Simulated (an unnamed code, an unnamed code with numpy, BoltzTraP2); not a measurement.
# Carriers in SiC (Moissanite 3C), part 2 of 2

How do electrons and holes move in SiC (Moissanite 3C)? Find the band edges, their curvature and the transport coefficients against doping.

unnamed code; DFT LDA, scalar-relativistic, plane waves, PAW.

So far, gap on the ground-state mesh (eV): step 2 (a first look on a coarse mesh) 1.32; step 3 (relaxing cell and atoms, k-mesh 10×10×10, smearing width 0.02 eV) 1.30. The relaxed cell has a = 4.329 Å (conventional setting).

## (6) Curvature at the band edges

The curvature is taken from levels at small steps around each extremum, in 13 directions and at two step lengths.

input.yaml

```yaml
crystal:
  lattice:
    - [0.0, 2.1644841104, 2.1644841104]
    - [2.1644841104, 0.0, 2.1644841104]
    - [2.1644841104, 2.1644841104, 0.0]
  atoms:
    - { symbol: Si, position: [0.0, 0.0, 0.0] }
    - { symbol: C, position: [0.75, 0.75, 0.75] }
kpoints:
  mp_grid: { grid: [10, 10, 10] }
hamiltonian:
  xc: lda
scf:
  occupations: { method: gaussian, width: 0.01 }
  n_extra_bands: 8
output:
  eigenvalues: true
  eigenstates:
    kpoints:
      - [0.0, -0.5, -0.5]
      - [0.0, -0.497244093, -0.497244093]
      - [0.002755907, -0.5, -0.497244093]
      - [0.002755907, -0.497244093, -0.5]
      - [0.00194872, -0.49805128, -0.496102559]
      - [-0.00194872, -0.49805128, -0.5]
      - [0.00194872, -0.496102559, -0.49805128]
      - [-0.00194872, -0.5, -0.49805128]
      [... 98 more points cut here ...]
checkpoint:
  read: start.run
  write: ck
  compress: false
  write_wavefunctions: false
  write_every: 100000
```

The run is started by

```
$ dft run input.yaml --threads 2 --pin off --max-ram 5120MiB --backend cpu --events-out ev --progress --plain --runs-dir out
```

Numbers of over 12 decimals in the logs are rounded to 6 here.

The program printed:

```text
[...]
Crystal: 2 atoms, lattice volume = 20.281 Å³
Basis set: ecut = 420 eV, 411 PW (Γ)
Bands: 12, of which v1, the nominal top of the filled ones, is band 4 counted from 1 (3 counted from 0)
Symmetry: 24 space group operations
[...]
k-points: 47 of 1000 (time reversal used)
[...]
SCF iter   2: F=-852.200550 eV  HF=-852.200550 eV  |F-HF|=6.14e-12  |Δ(HF+E_count)|=  4.37e-10  Δρ=1.78e-7  dr2=7.35e-12  ethr=1.00e-12  ⟨swp⟩=4.1  Hψ=1827  notcnv=0
SCF 1 converged in 2 iterations: F = -852.200550 eV  dr2 = 7.35e-12
[...]
SCF converged after 2 iterations
Free energy (F): -852.200550 eV
[...]
Internal energy: -852.200550 eV  (E = F + TS)
E sigma→0 (E₀):  -852.200550 eV
Fermi energy:    10.147404 eV
[...]
--- Band table (eV; the first three rows and the last of 47) ---
  k-point 0: bands = [-5.9791, 9.4972, 9.4972, 9.4972, 16.0003, 16.8350, 16.8350, 16.8350, ... 4 higher]
  k-point 1: bands = [-5.7800, 8.4967, 9.3627, 9.3627, 16.1820, 17.0800, 17.0800, 17.1614, ... 4 higher]
  k-point 2: bands = [-5.1906, 6.3676, 9.0531, 9.0531, 15.8286, 17.4354, 17.4354, 18.3757, ... 4 higher]
  k-point 46: bands = [-0.5546, 2.3117, 4.5932, 4.8298, 14.1470, 17.5580, 19.6034, 20.7246, ... 4 higher]
```

The job ended after 1.4 s (2 threads of Arm Neoverse V2, shared host; peak memory 0.25 GiB; 2.6 s of CPU time).

This step gave:

```
gap                             : 1.300 eV
least direct gap at the extrema : 4.532 eV
```

Principal masses from central differences at 0.008 and 0.03 1/Å; none where several bands meet, where no mass tensor could be fitted or where the gap at the point is too small for a parabola. Band extrema:

```tsv
band	point	k1	k2	k3	valleys in the zone	degeneracy	E - E_VBM (eV)	direct gap there (eV)	m1 (m_e)	m2 (m_e)	m3 (m_e)	DOS mass of one valley (m_e)	conductivity mass (m_e)	non-parabolicity (1/eV)
conduction	X	0	-0.5	-0.5	3	1	1.3	4.532	0.226	0.226	0.676	0.325	0.29	-
valence	Γ	0	0	0	1	3	0	6.503	-	-	-	-	-	-
```

Cartesian directions of the cell. Directional masses, by row:

```tsv
band	point	branch from the edge	offset from the edge (eV)	m along 100 (m_e)	m along 010 (m_e)	m along 001 (m_e)	m along 110 (m_e)	m along 101 (m_e)	m along 011 (m_e)	m along 111 (m_e)
conduction	X	1	0	0.676	0.226	0.226	0.338	0.338	0.226	0.29
valence	Γ	1	0	0.592	0.592	0.592	16.3	16.3	16.3	1.66
valence	Γ	2	0	0.592	0.592	0.592	0.592	0.592	0.592	1.66
valence	Γ	3	0	0.389	0.389	0.389	0.238	0.238	0.238	0.211
```

Band alignment, in eV, zero at the valence-band maximum:

```tsv
	energy (eV)
conduction X	1.30
valence Γ	0.00
valence Γ	0.00
valence Γ	0.00
```

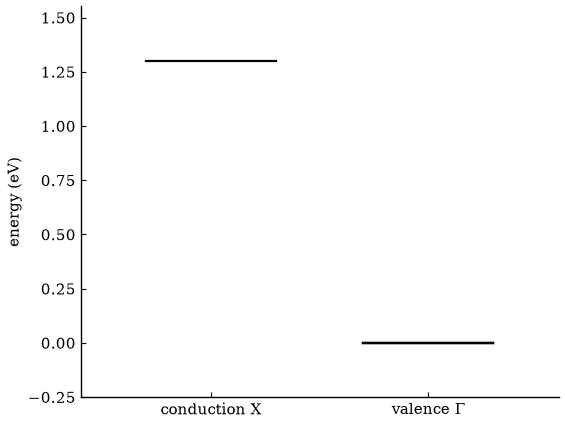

Band alignment.

The refined gap is 1.300 eV, within a few meV of the value on the ground-state mesh. The valence top is threefold here, which spin–orbit coupling would split.

## (7) Transport from the interpolated bands

Boltzmann transport with one relaxation time: doping only moves the chemical potential, and τ drops out of the Seebeck and Hall coefficients.

This step: DFT LDA, scalar-relativistic, plane waves, PAW (unnamed code with numpy post-processing).

This step gave:

| Quantity | Value |
| --- | --- |
| hole density-of-states mass at 300 K | 3.43 m_e, all valleys |
| electron density-of-states mass at 300 K | 0.684 m_e, all valleys; rough where light |
| gap used | 1.300 eV |

Rigid bands, constant relaxation time; rows that the mesh does not resolve are left out; x, y and z agree. Transport, by row, the first 40 of 47 rows:

```tsv
T (K)	doping (cm^-3, + holes)	mu - E_VBM (eV)	S x (uV/K)	sigma/tau x (1/(Ω m s))	kappa_e/tau x (W/(m K s))	S² sigma/tau x (W/(m K² s))	R_H, B along z (cm³/C)	Lorenz number (1e-8 V²/K²)	conductivity mass (m_e)	minority/majority carriers	mean S with tau ~ 1/DOS (uV/K)
300	-1.00e21	1.788	-21.7	7.81e19	5.64e14	3.69e10	-0.0057	2.41	0.361	1.50e-31	-10.6
300	-3.00e20	1.528	-46.1	2.60e19	1.83e14	5.53e10	-0.0192	2.35	0.325	1.10e-26	-27.1
300	-1.00e20	1.408	-89.5	9.12e18	5.97e13	7.30e10	-0.0577	2.18	0.309	3.50e-24	-63.5
300	-1.00e19	1.298	-249.6	9.48e17	5.35e12	5.90e10	-0.572	1.88	0.297	2.50e-21	-202.1
300	-3.00e18	1.262	-349.7	2.85e17	1.58e12	3.49e10	-1.91	1.84	0.296	3.30e-20	-299.8
300	-1.00e18	1.232	-443.3	9.52e16	5.23e11	1.87e10	-5.71	1.83	0.296	3.10e-19	-392.7
300	-1.00e17	1.172	-641.2	9.52e15	5.21e10	3.92e9	-57.1	1.82	0.296	3.20e-17	-590.4
300	1.00e17	0.1907	830.5	4.90e15	2.41e10	3.38e9	49.8	1.64	0.575	3.20e-17	794.7
300	1.00e18	0.1311	632.2	4.90e16	2.41e11	1.96e10	4.98	1.64	0.576	3.20e-19	596.4
300	3.00e18	0.1026	537.6	1.47e17	7.24e11	4.24e10	1.66	1.64	0.576	3.60e-20	501.9
300	1.00e19	0.071	434.2	4.88e17	2.42e12	9.20e10	0.496	1.65	0.577	3.20e-21	398.8
300	3.00e19	0.0415	340.4	1.46e18	7.28e12	1.69e11	0.164	1.67	0.581	3.30e-22	305.9
300	1.00e20	0.0063	240	4.76e18	2.46e13	2.74e11	0.0481	1.72	0.592	2.60e-23	208
300	3.00e20	-0.0338	154.4	1.36e19	7.66e13	3.25e11	0.0151	1.87	0.62	1.80e-24	126.6
300	1.00e21	-0.106	80.5	4.16e19	2.70e14	2.69e11	0.00416	2.16	0.678	3.40e-26	60.1
600	-1.00e21	1.783	-43.3	7.75e19	1.09e15	1.45e11	-0.0057	2.35	0.364	4.50e-16	-22.2
600	-3.00e20	1.519	-88.4	2.57e19	3.35e14	2.01e11	-0.0192	2.18	0.329	2.50e-13	-57.1
600	-1.00e20	1.388	-154.6	8.92e18	1.07e14	2.13e11	-0.0577	2	0.316	9.30e-12	-116.1
600	-3.00e19	1.297	-245.8	2.73e18	3.09e13	1.65e11	-0.192	1.89	0.31	1.80e-10	-200.8
600	-1.00e19	1.232	-336.6	9.15e17	1.02e13	1.04e11	-0.576	1.85	0.308	1.90e-9	-289
600	-3.00e18	1.167	-439	2.75e17	3.03e12	5.30e10	-1.92	1.83	0.307	2.30e-8	-390.3
600	-1.00e18	1.109	-533.3	9.18e16	1.01e12	2.61e10	-5.75	1.83	0.307	2.10e-7	-484.3
600	-1.00e17	0.9894	-731.5	9.18e15	1.01e11	4.91e9	-57.5	1.83	0.307	2.10e-5	-682.4
600	1.00e17	0.4322	914.6	4.37e15	4.50e10	3.66e9	45.1	1.71	0.645	2.10e-5	880
600	1.00e18	0.3131	716.3	4.37e16	4.42e11	2.24e10	4.51	1.69	0.645	2.10e-7	682.7
600	3.00e18	0.2562	621.7	1.31e17	1.33e12	5.07e10	1.5	1.69	0.645	2.30e-8	588
600	1.00e19	0.1937	518.1	4.36e17	4.42e12	1.17e11	0.451	1.69	0.646	2.10e-9	484.5
600	3.00e19	0.136	423.8	1.31e18	1.33e13	2.35e11	0.15	1.7	0.647	2.30e-10	390.4
600	1.00e20	0.0705	321.4	4.33e18	4.46e13	4.47e11	0.0446	1.72	0.651	1.90e-11	288.7
600	3.00e20	0.0046	230.6	1.28e19	1.36e14	6.78e11	0.0146	1.78	0.663	1.80e-12	199.5
600	1.00e21	-0.0897	139.6	4.07e19	4.71e14	7.92e11	0.00422	1.93	0.693	8.60e-14	113.2
900	-1.00e21	1.774	-64.3	7.68e19	1.57e15	3.18e11	-0.00569	2.27	0.367	8.80e-11	-34.6
900	-3.00e20	1.502	-124.1	2.52e19	4.68e14	3.88e11	-0.0192	2.06	0.335	9.80e-9	-85.2
900	-1.00e20	1.355	-200.7	8.70e18	1.51e14	3.50e11	-0.0578	1.93	0.324	2.00e-7	-156.4
900	-3.00e19	1.238	-297.1	2.65e18	4.43e13	2.34e11	-0.192	1.86	0.319	2.90e-6	-249.4
900	-1.00e19	1.146	-389.5	8.87e17	1.47e13	1.35e11	-0.577	1.84	0.318	2.90e-5	-340.6
900	-3.00e18	1.05	-492.2	2.67e17	4.52e12	6.46e10	-1.92	1.88	0.317	3.30e-4	-443.1
900	-1.00e18	0.9643	-584.1	8.93e16	1.85e12	3.05e10	-5.73	2.3	0.317	0.003	-536.9
900	-1.00e17	0.802	-612.3	1.20e16	3.04e12	4.52e9	-37.8	28	-	0.2	-698.8
900	1.00e17	0.6754	397.1	7.30e15	4.81e12	1.15e9	-3.41	73.2	-	0.2	-480.2
```

Mean of the diagonal. Seebeck coefficient against p-type doping:

```tsv
p-type doping (cm^-3)	300 K (μV/K)	600 K (μV/K)	900 K (μV/K)
1.0e17	830	915	397
1.0e18	632	716	754
3.0e18	538	622	670
1.0e19	434	518	567
3.0e19	340	424	473
1.0e20	240	321	370
3.0e20	154	231	278
1.0e21	80.5	140	181
```

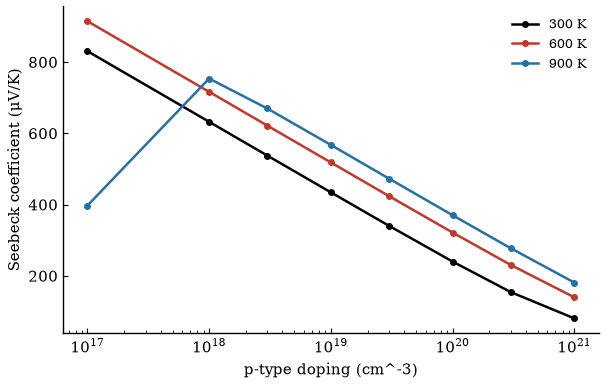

Seebeck coefficient against p-type doping.

Table of density of states by energy, zero at the valence-band maximum; read off at these points:

```tsv
energy (eV)	density of states (states/eV/cell)
-1.500	1.04
-1.440	1.06
-1.250	1.03
-1.200	1.05
-1.100	1.04
-1.060	1.08
-1.000	0.811
-0.750	0.593
-0.500	0.452
-0.250	0.336
0.000	0.031
0.250	0
0.500	0
0.750	0
1.000	0
1.250	0
1.500	0.033
1.750	0.0565
2.000	0.085
2.250	0.127
2.500	0.128
2.750	0.194
```

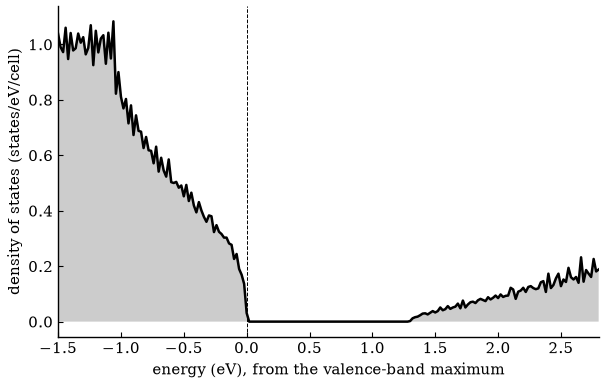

Density of states, plotted against energy.

Settings: bands on 24×24×24 points, 2526 star functions (5 a point), sums on 120×120×120; no shift of the gap.

The thermal density-of-states mass of electrons, 0.68 mₑ, agrees with 0.68 mₑ from the curvature and the valley count.

## (8) The same bands in BoltzTraP2

BoltzTraP2 reads the same dense bands, as an independent check.

This step: DFT LDA, scalar-relativistic, plane waves, PAW; rigid bands, constant relaxation time (BoltzTraP2 26.3.1).

The run is started by

```
$ btp2 -vv -n 2 interpolate -m 5 -e -0.1 -E 0.1 boltztrap.boltztrap
$ btp2 -vv -n 2 integrate interpolation.bt2 300:1000:300
```

The program printed:

```text
[... loader messages cut ...]
INFO    │ successfully loaded a VASP calculation
INFO    │ Fermi energy: 0.372910
INFO    │ Number of independent second-order linear response tensors: 1
INFO    │ Nvalence (before BANDANA) = 8.0
INFO    │ BANDANA output
INFO    │ 1 0.030590 0.349014 True
INFO    │ 2 0.136193 0.349014 True
INFO    │ 3 0.173161 0.349014 True
INFO    │ 4 0.396806 0.611054 True
INFO    │ Nvalence (after BANDANA chops off low and high lying bands) = 6.0
INFO    │ there are 413 irreducible k points in the input
INFO    │ 2065 irreducible k points have been requested
INFO    │ 48 unique rotations
INFO    │ 99120 total k points in the sphere
INFO    │ 2389 irreducible k points have been generated
INFO    │ the interpolation took 1.38 s
INFO    │ about to save the results to <dir>
INFO    │ saving the results took 0.109 s
INFO    │ successfully loaded a BT2 calculation
INFO    │ Fermi energy: 0.372910
INFO    │ sucessfully loaded interpolation.bt2
INFO    │ rebuilding the bands took 0.771 s
INFO    │ computing the DOS took 0.472 s
INFO    │ smoothing the DOS took 0.000652 s
INFO    │ Temperatures: [300. 600. 900.]
INFO    │ Fermi level from DFT: 0.372910
INFO    │ Refined Fermi level: 0.373001
INFO    │ Intrinsic chemical potential for each T: [0.37300114 0.37300114 0.37300114]
INFO    │ Chemical potentials: [0.05712209 0.05759674 0.05807139 ... 0.58398272 0.58445737 0.58493202]
INFO    │ computing the FD moments took 0.361 s
INFO    │ trace output file: interpolation.trace
INFO    │ conductivity/seebeck output file: interpolation.condtens
INFO    │ Hall coefficient output file: interpolation.halltens
INFO    │ JSON output file: interpolation.btj
```

Wall time 6.4 s (2 threads); peak memory 0.56 GiB; 7.2 s of CPU time.

Resolved: 1.6 or more steps of the interpolation mesh to the thermal or Fermi wavevector, and some 400 points in the thermal shell; interpolated between the rows of .condtens and .halltens to the stated doping; x, y and z agree. Transport, by row:

```tsv
T (K)	doping (cm^-3, + holes)	mu - E_VBM (eV)	S x (uV/K)	sigma/tau x (1/(Ω m s))	kappa_e/tau x (W/(m K s))	R_H xyz, B along z (cm³/C)	resolved by the mesh
300	-1.00e21	1.788	-26.4	7.48e19	5.98e14	-0.00598	no
300	-3.00e20	1.529	-45.5	2.60e19	1.85e14	-0.0192	no
300	-1.00e20	1.408	-87	8.81e18	6.17e13	-0.0598	no
300	-3.00e19	1.338	-162.9	2.86e18	1.63e13	-0.189	no
300	-1.00e19	1.298	-249	9.69e17	5.24e12	-0.56	no
300	-1.00e18	1.233	-443.6	9.74e16	5.09e11	-5.59	no
300	1.00e18	0.1313	632.1	4.92e16	2.34e11	4.87	no
300	1.00e19	0.0712	433.9	4.91e17	2.36e12	0.486	no
300	3.00e19	0.0417	339.8	1.46e18	7.14e12	0.161	no
300	1.00e20	0.0064	238.7	4.79e18	2.44e13	0.0472	no
300	3.00e20	-0.0337	153.4	1.36e19	7.57e13	0.0149	no
300	1.00e21	-0.106	81	4.06e19	2.78e14	0.0042	no
600	-1.00e21	1.783	-43.4	7.73e19	1.10e15	-0.00571	yes
600	-3.00e20	1.519	-88.7	2.57e19	3.34e14	-0.0192	no
600	-1.00e20	1.388	-154.9	8.86e18	1.08e14	-0.0582	no
600	-3.00e19	1.297	-244.8	2.72e18	3.12e13	-0.193	yes
600	-1.00e19	1.232	-335.5	9.16e17	1.02e13	-0.575	yes
600	-1.00e18	1.109	-532.1	9.20e16	1.01e12	-5.74	yes
600	1.00e18	0.3133	715.6	4.36e16	4.42e11	4.47	yes
600	1.00e19	0.1939	517.5	4.36e17	4.44e12	0.447	yes
600	3.00e19	0.1361	423.2	1.30e18	1.34e13	0.149	yes
600	1.00e20	0.0707	320.9	4.32e18	4.48e13	0.0442	yes
600	3.00e20	0.0047	230.2	1.27e19	1.37e14	0.0145	yes
600	1.00e21	-0.0897	140	4.05e19	4.73e14	0.00421	yes
900	-1.00e21	1.774	-64.4	7.67e19	1.57e15	-0.00569	yes
900	-3.00e20	1.502	-124.4	2.52e19	4.67e14	-0.0192	yes
900	-1.00e20	1.355	-200.9	8.68e18	1.51e14	-0.0579	yes
900	-3.00e19	1.238	-296.9	2.64e18	4.45e13	-0.193	yes
900	-1.00e19	1.146	-389.2	8.86e17	1.48e13	-0.578	yes
900	-1.00e18	0.9645	-583.8	8.92e16	1.84e12	-5.74	yes
900	1.00e18	0.5135	753.3	4.16e16	1.45e12	4.19	yes
900	1.00e19	0.3348	567.1	4.12e17	6.39e12	0.434	yes
900	3.00e19	0.2488	472.8	1.24e18	1.90e13	0.144	yes
900	1.00e20	0.1527	369.9	4.10e18	6.35e13	0.0432	yes
900	3.00e20	0.0596	277.5	1.22e19	1.92e14	0.0143	yes
900	1.00e21	-0.0614	181.2	3.96e19	6.58e14	0.00423	yes
```

Where its mesh resolves the carriers it lies within 2 µV/K of the own sums, in the mean over directions.

## (9) Another input tried, k-mesh 10×10×10

In this try the input is made faulty on purpose, to show what that does.

An input tried on the way.

This step: DFT LDA, scalar-relativistic, plane waves, PAW (unnamed code).

input.yaml, the sections that differ from step 6:

```yaml
scf:
  occupations: { method: fixed }
output:
  forces: true
  stress: true
  eigenvalues: true
  boltztrap: { nscf_kmesh: [0, 12, 12] }
# crystal, kpoints, hamiltonian: as in step 6
# checkpoint: removed
```

The run is started by

```
$ dft run input.yaml --threads 2 --pin off --max-ram 5120MiB --backend cpu --events-out ev --progress --plain --runs-dir out
```

The program printed:

```text
Error: YAML parse error: error: line 19 column 29: invalid value: integer `0`, expected a nonzero u8
  --> <input>:19:29
   |
17 |   stress: true
18 |   eigenvalues: true
19 |   boltztrap: { nscf_kmesh: [0, 12, 12] }
   |                             ^ invalid value: integer `0`, expected a nonzero u8
```

Run time: 0.02 s. Hardware: 2 threads; peak memory 0.022 GiB.

The program refused the input before any cycle.

The program's message: “Error: YAML parse error: error: line 19 column 29: invalid value: integer `0`, expected a nonzero u8
  --> <input>:19:29
   |
17 |   stress: true
18 |   eigenvalues: true
19 |   boltztrap: { nscf_kmes …”

The fault put into the input: a mesh division of zero.

## (10) Another input tried

In this try the input is made faulty on purpose, to show what that does.

Changes to input.yaml since step 9:

```diff
@@ -18,2 +18,5 @@
   eigenvalues: true
-  boltztrap: { nscf_kmesh: [0, 12, 12] }
+phonons:
+  method: dfpt
+  qmesh: [2, 2, 2]
+  carrier_mobility: {}
```

The program printed:

```text
Error: invalid value for `phonons.carrier_mobility`: set with method: dfpt — the carriers' mobility is built on the displaced supercells of the finite-displacement method alone, not yet on the responses; remove carrier_mobility or use method: fd, without the keys that are dfpt's alone (method's entry in the input reference names them)
```

The job ended after 0.02 s (2 threads; peak memory 0.031 GiB).

The input was rejected at the start.

The program's message: “Error: invalid value for `phonons.carrier_mobility`: set with method: dfpt — the carriers' mobility is built on the displaced supercells of the finite-displacement method alone, not yet on the respons …”

The fault put into the input: carrier mobility asked with linear response; it is built on displaced supercells, so the method must be fd.

## (11) Summary of results

```json
{
  "gap": "1.300 eV, indirect",
  "valence-band maximum": "Γ",
  "conduction-band minimum": "X",
  "electron masses (mₑ)": "0.226, 0.226, 0.676",
  "electron valleys": "3",
  "hole masses along [100], from the top branch down (mₑ)": "0.592, 0.592, 0.389",
  "hole masses along [111], from the top branch down (mₑ)": "1.66, 1.66, 0.211",
  "Seebeck coefficient at 300 K, n-type 1e19 cm⁻³ (x, y, z)": "-250, -250, -250 µV/K",
  "Seebeck coefficient at 300 K, p-type 1e19 cm⁻³ (x, y, z)": "434, 434, 434 µV/K"
}
```

What this shows: SiC (Moissanite 3C) has an indirect gap of 1.30 eV at this level, from Γ to X, with conductivity masses of 0.29 mₑ (from the curvature) for electrons and 0.58 mₑ (thermal average) for holes. The conduction valley is anisotropic: its heaviest mass is 3.0 times its lightest. The valence top is 3-fold degenerate, so holes have several branches whose masses depend on direction. At 1e20 cm⁻³ and 300 K the power factor over τ is larger for holes, by a factor of 3.8; equal relaxation times are assumed, which favours heavy bands. At low doping and high temperature, carriers excited across this gap cut the Seebeck coefficient and raise the Lorenz number. BoltzTraP2 and the finer own interpolation differ by 0 µV/K in the median over 22 shared points, 1 at most. Between 1e17 and 1e18 cm⁻³ the Seebeck coefficient of holes falls by 198 µV/K, the (k/e) ln 10 = 198 µV/K a decade of a non-degenerate gas. Semilocal functionals usually give gaps that are too small, and light masses that are too light along with them. Without spin–orbit coupling the valence top is threefold; the coupling would split off one band and change the heavy-hole masses.

[Launcher and loader lines and one remark on files are left out of these logs.]

[Logs are printed without paths, hosts, clocks, repeated set-up lines and the standing remarks that a program may print on its own settings, such as how far it seeks lower states.]

[Hosts, paths, dates, database ids (printed as entryN), source tags and the programs' standing remarks are cut or masked in the printed files.]
